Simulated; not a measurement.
# LiF (Fm-3m): V_F-H, q = +1, part 2 of 2

Wanted: the geometry of V_F-H at charge +1 in LiF (Fm-3m), and the states that it brings. We take a cell of 54 host atoms with 1 F taken out and 1 H put in.

Plane-wave PAW DFT, PBEsol; relaxation and single points of a defect supercell at fixed charge in a uniform background.

So far. Step 2 (Geometry, PBEsol): Neighbours of the added atoms: H54: Li46 2.20, Li34 2.20, Li50 2.20 Å.

### 3. Levels and charges at this geometry

Level of this step: plane-wave PAW DFT, PBEsol; single point of a charged defect supercell on the structure relaxed with PBEsol; PAW set soft_1.

The relaxed structure is kept and the sampling changed to a 2×2×2 shifted mesh. This run also reports how far each state near the gap is spread, and the spin density at the nuclei.

The sampling is now a 2×2×2 shifted mesh.

Contents of qp1_M1.point/input.yaml:

```yaml
crystal:
  checkpoint: "../qp1_M1.relax.run"
  host: checkpoint
total_charge: 1
basis:
  ecutwfc: 420
  xc_grid: 2
hamiltonian:
  xc: pbesol
  pseudopotentials: { kind: paw, paw: { folder: soft_1 }, xc_functional: pbe }
kpoints:
  mp_grid: { grid: [2, 2, 2], shift: [0.5, 0.5, 0.5] }
magnetization:
  spin_polarized: true
  initial_magnetization: 1
  spin_locking: { lock_magnetization: hard }
scf:
  occupations: { method: fermi_dirac, width: 0.01 }
  max_iter: 60
output:
  forces: true
  eigenvalues: true
  charged_corrections:
    epsilon: 2.09
    static_epsilon: 9.46
    defect_position: [0.5, 0.5, 0.5]
  eigenstates: { localisation: true }
  populations: true
  efg: {}
checkpoint:
  read: "../qp1_M1.relax.run"
  write: "../qp1_M1.point.run"
  compress: false
  write_wavefunctions: false
  write_every: 100000
```

Started as:

```console
> dft run input.yaml --threads 4 --pin off --max-ram 7536MiB --backend cpu --events-out ev --progress --plain --runs-dir out
```

Numbers of over 12 decimals in the logs are rounded to 6 here.

Output:

```text
[...]
crystal.checkpoint: the structure is that of <dir>, a `relax` run, at its step 5: its result, under pbesol at a charge of 1 e; 54 atoms read, 0 with a starting moment; crystal.structure_sha256 for this input is
[...]
Crystal: 54 atoms, lattice volume = 434.138 Å³
Basis set: ecut = 420 eV, 8441 PW (Γ), exchange–correlation on 120×120×120 points (8 copies of the dense FFT grid, shifted against one another)
Bands: 186, of which v1, the nominal top of the filled ones, is band 132 counted from 1 (131 counted from 0)
Symmetry: 1 space group operations
[...]
k-points: 4 of 8 (time reversal used)
[...]
Starting moments: Σ|m| = 1 μB on 54 of 54 sites; this step starts from the density that it was given
[...]
SCF iter   7: F=-26393.013448 eV  HF=-26393.013448 eV  |F-HF|=8.55e-9  |Δ(HF+E_count)|=   4.09e-8  Δρ=7.74e-7 (↑7.74e-7 ↓7.63e-7)  dr2=8.47e-9  dr2_m=6.02e-10  M=1.000 μB ∫|m|=1.032 μB  ethr=3.80e-11  ⟨swp⟩=16.4  Hψ=7530  notcnv=0
SCF 1 converged in 7 iterations: F = -26393.013448 eV  dr2 = 8.47e-9
[...]
SCF converged after 7 iterations
Stability checked in part: among states of this total moment the steps that led to this state did not find it unstable. No probe was made; neither looks for a lower state of another moment (fixed_total_moment; see scf.lower_state_search)
Magnetization: 1.0000 μB (132.0000 up, 131.0000 down)
Absolute magnetization: 1.0309 μB (∫|ρ↑−ρ↓|, with the PAW one-centre terms)
[...]
Per-site moments (μB) at R_I (Å): [(1.270908380737087e-5, 0.814399), (0.000381702, 0.824560), (0.000121914, 0.824560), [... 51 left out ...]
Free energy (F): -26393.013448 eV
[...]
Internal energy: -26393.013448 eV  (E = F + TS)
E sigma→0 (E₀):  -26393.013448 eV
Fermi energy:    2.255134 (↑ 5.588500, ↓ 2.236118) eV
[...]
--- Forces (eV/Å), atoms counted from 1 ---
  atom   1  Li    -0.00117173    -0.00090942     0.00082877
  atom   2  F      0.00024940    -0.00110528    -0.00094126
  [... 23 atoms left out ...]
  atom  26  F      0.00129523     0.00139531     0.00238560
  [... 1 atom left out ...]
  atom  28  Li    -0.00062153     0.00252152     0.01664312
  [... 2 atoms left out ...]
  atom  31  F     -0.00006156     0.00007666    -0.00031756
  atom  32  Li     0.00050187     0.01768459    -0.00036430
  [... 1 atom left out ...]
  atom  34  Li    -0.01818779    -0.00029830     0.00279776
  [... 8 atoms left out ...]
  atom  43  F      0.00199436     0.00007240    -0.00119050
  atom  44  Li     0.01728272     0.00073526     0.00165093
  [... 1 atom left out ...]
  atom  46  Li     0.00005179    -0.01684891    -0.00195855
  [... 3 atoms left out ...]
  atom  50  Li    -0.00025120    -0.00234506    -0.01876958
  [... 3 atoms left out ...]
  atom  54  H     -0.00109289    -0.00601630    -0.00085520
  max |Σ_I F_I| component: 6.99e-7 eV/Å
--- PAW observables at the nuclei: V_zz in 10²¹ V/m², potentials from the cell's mean, atoms counted from 1 ---
  [... 50 lines on atoms farther from the defect left out ...]
  atom  26  F  V_zz =    -1.001827   η = 0.9082   by run symmetry: allowed
            electrostatic potential = -734.536758 V   contact ρ = 3115.071303 e/Å³   contact ρ_s (e/Å³): all electrons +0.030064, valence +0.054549
  [... 2 lines on atoms farther from the defect left out ...]
  atom  28  Li V_zz =    +0.111884   η = 0.0034   by run symmetry: allowed
[...]
atom  31  F  V_zz =    -1.002028   η = 0.9115   by run symmetry: allowed
[...]
atom  32  Li V_zz =    +0.112286   η = 0.0057   by run symmetry: allowed
[...]
atom  34  Li V_zz =    +0.111539   η = 0.0046   by run symmetry: allowed
[...]
atom  43  F  V_zz =    -1.001554   η = 0.9150   by run symmetry: allowed
[...]
atom  44  Li V_zz =    +0.111938   η = 0.0045   by run symmetry: allowed
[...]
atom  46  Li V_zz =    +0.111200   η = 0.0040   by run symmetry: allowed
[...]
atom  50  Li V_zz =    +0.111629   η = 0.0088   by run symmetry: allowed
[...]
atom  54  H  V_zz =    -0.000382   η = 0.4797   by run symmetry: allowed
[...]
--- Charged-cell corrections in eV (Makov–Payne, q = +1.000 e, ε = 2.090 of the electrons, 9.460 with the ions) ---
[...]
E_corr1          = +1.314032  (monopole, q²α_M/2εL)
  F Makov-Payne    = n/a  (the rows are of the electrons' constant alone; dft place-levels tells what screens the charge)
[...]
--- Band table (eV; the first three rows and the last of 8) ---
[...]
[... further k-points left out ...]
--- Löwdin populations: 54 sites ---
  site symbol       q [e]    m [muB]
     0     Li      2.2163     0.0003
     1      F      7.7153     0.0005
  [... 23 atoms left out ...]
    25      F      7.7094     0.0122
  [... 1 atom left out ...]
    27     Li      2.2223     0.0070
  [... 2 atoms left out ...]
    30      F      7.7093     0.0123
    31     Li      2.2222     0.0069
  [... 1 atom left out ...]
    33     Li      2.2223     0.0070
  [... 8 atoms left out ...]
    42      F      7.7093     0.0124
    43     Li      2.2223     0.0070
  [... 1 atom left out ...]
    45     Li      2.2225     0.0070
  [... 3 atoms left out ...]
    49     Li      2.2223     0.0070
  [... 3 atoms left out ...]
    53      H      0.9843     0.8032
  spilling = 0.005897 (of n_electrons = 263.000000)
```

Elapsed: 51 s, on 4 threads of Arm Neoverse V2, shared host; peak memory 1.9 GiB; 3.1 min of CPU time.

Under PBEsol at a 2×2×2 shifted mesh the largest force component on this structure is 0.02 eV/Å.

From eigenstates.tsv, first k-point; energies on the run's zero. The participation number counts the atoms that a state is spread over, of 54; bands count from 0.

| spin | band | energy (eV) | occupation | participation | largest share on | share |
| --- | --- | --- | --- | --- | --- | --- |
| down | 125 | 0.755 | 1.00 | 20.4 | F53 | 0.07 |
| down | 126 | 0.755 | 1.00 | 20.5 | F47 | 0.08 |
| down | 127 | 0.766 | 1.00 | 25.0 | F8 | 0.05 |
| down | 128 | 0.766 | 1.00 | 25.0 | F10 | 0.06 |
| down | 129 | 0.854 | 1.00 | 25.1 | F47 | 0.06 |
| down | 130 | 0.854 | 1.00 | 25.2 | F20 | 0.07 |
| down | 131 | 3.605 | 0.00 | 2.1 | H54 | 0.68 |
| down | 132 | 10.361 | 0.00 | 52.1 | Li11 | 0.02 |
| down | 133 | 11.083 | 0.00 | 46.8 | H54 | 0.06 |
| down | 134 | 11.420 | 0.00 | 31.7 | H54 | 0.10 |
| down | 135 | 11.421 | 0.00 | 31.8 | H54 | 0.10 |
| up | 126 | 0.747 | 1.00 | 20.8 | F53 | 0.09 |
| up | 127 | 0.758 | 1.00 | 21.6 | F8 | 0.08 |
| up | 128 | 0.758 | 1.00 | 21.8 | F20 | 0.08 |
| up | 129 | 0.785 | 1.00 | 12.0 | H54 | 0.24 |
| up | 130 | 0.848 | 1.00 | 24.5 | F47 | 0.07 |
| up | 131 | 0.848 | 1.00 | 24.6 | F35 | 0.07 |
| up | 132 | 10.271 | 0.00 | 49.6 | H54 | 0.04 |
| up | 133 | 10.875 | 0.00 | 29.6 | H54 | 0.13 |
| up | 134 | 11.064 | 0.00 | 13.8 | H54 | 0.21 |
| up | 135 | 11.066 | 0.00 | 13.8 | H54 | 0.21 |
| up | 136 | 11.540 | 0.00 | 48.0 | H54 | 0.04 |

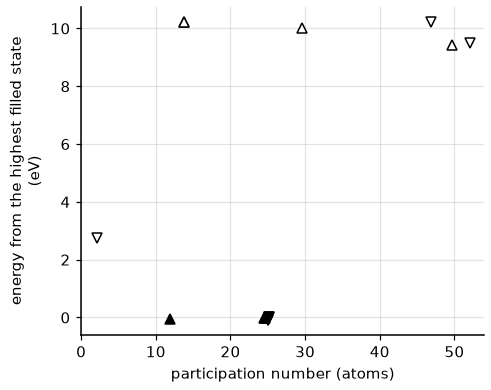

States next to the filling edge at the first k-point: energy against spread. Filled marks are occupied, open marks empty; triangles up and down are the spins.

Under PBEsol at the first k-point of a 2×2×2 shifted mesh, the highest filled state is spin down, spread over 25 of 54 atoms, and the lowest empty one, 2.75 eV above it, is spin down, spread over 2 of 54 atoms.

Valence electrons by atom (Löwdin), nearest atoms first, with the excess over far atoms of the same element, which can also hold differences between inequivalent host sites (the log counts sites from 0):

| atom | distance from the centre (Å) | electrons | excess |
| --- | --- | --- | --- |
| H54 | 0.02 | 0.984 | - |
| Li32 | 2.20 | 2.222 | 0.005 |
| Li44 | 2.20 | 2.222 | 0.005 |
| Li50 | 2.20 | 2.222 | 0.005 |
| Li28 | 2.21 | 2.222 | 0.005 |
| Li34 | 2.21 | 2.222 | 0.005 |
| Li46 | 2.22 | 2.222 | 0.005 |
| F31 | 2.77 | 7.709 | -0.008 |

The largest moments in the atoms' spheres: H54 0.66, F45 0.01, F29 0.01, F24 0.01, F39 0.01, F33 0.01 μB.

Contact couplings A = (2/3) μ0 ge μB gN μN ρs / (2S h), for each element's most abundant magnetic isotope:

| atom | isotope | distance from the centre (Å) | contact spin density (e/Å³) | A (MHz) |
| --- | --- | --- | --- | --- |
| H54 | 1H | 0.02 | 1.98 | 1313.0 |
| F45 | 19F | 2.78 | 0.0321 | 20.0 |
| F29 | 19F | 2.79 | 0.0319 | 19.9 |
| F24 | 19F | 2.79 | 0.0317 | 19.8 |
| F39 | 19F | 2.79 | 0.0317 | 19.8 |
| F33 | 19F | 2.78 | 0.0313 | 19.5 |
| F43 | 19F | 2.78 | 0.0311 | 19.4 |
| F12 | 19F | 2.79 | 0.0310 | 19.3 |
| F22 | 19F | 2.78 | 0.0309 | 19.3 |
| F16 | 19F | 2.78 | 0.0306 | 19.1 |

From the caveats of place-levels on the PBEsol run of this state at a 2×2×2 shifted mesh, each cut to its opening words:

- charge +1 (1 μB): its alignment with the host at atomic sites is doubtful: the cell is too small to show whether the defect's potential has decayed: take a larger one

### 4. What came out

```json
{
  "charge": "+1",
  "total moment": "1.00 μB, locked in the input",
  "energy gained in the first finished relaxation of this state as set up": "1.39 eV, from the start as set up",
  "largest displacement from the places given at the start": "0.32 Å",
  "atoms nearest to the centre": "H 0.02, Li 2.20, Li 2.20, Li 2.20, Li 2.21, Li 2.21, Li 2.22 Å",
  "correction by place-levels, image charge and alignment (PBEsol)": "0.16 eV",
  "highest filled state at the first k-point": "spin down, spread over 25 of 54 atoms",
  "lowest empty state at the first k-point": "2.75 eV above it, spin down, spread over 2 of 54 atoms",
  "largest moment in an atom's sphere": "0.66 μB on H54",
  "largest contact hyperfine coupling": "1313 MHz (1H, H54)"
}
```

In words: At charge +1 the cell relaxes by 1.39 eV from its start (a figure that depends in part on that start) in its first finished relaxation; after the last one (PBEsol) atoms stand up to 0.32 Å from the places given at the start; at the first k-point the highest filled state is spread over 25 of 54 atoms and the lowest empty one lies 2.75 eV above it. place-levels (PBEsol) holds charge +1 at 1 μB, and puts (+1/0) at 1.90 eV above the valence top, with a gap of 9.06 eV. The energy fell by 1.393 eV from the randomly displaced start; against the sites as typed, H54 ends farthest off, by 0.32 Å, once the mean shift is taken out. Against a neutral run at the same places, place-levels reads the difference in charge as narrow (0.53 Å where it is widest against the cell, wide from 1.20 Å); the carrier so read can be that of either run. What this leaves open: the images are only 8.5 Å apart; PBEsol makes the gap too small and tends to spread out bound carriers.

[Logs are printed without paths, hosts, clocks, repeated set-up lines and the standing remarks that a program may print on its own settings, such as how far it seeks lower states.]

[Hosts, paths, dates, database ids (printed as entryN), source tags and the programs' standing remarks are cut or masked in the printed files.]

[A defect's name tells the site on which it was built; relaxed atoms can leave that site.]

[For some hosts the program warned that the k-mesh of the response run may be too coarse for force constants and the static dielectric constant; such warnings are not shown here.]
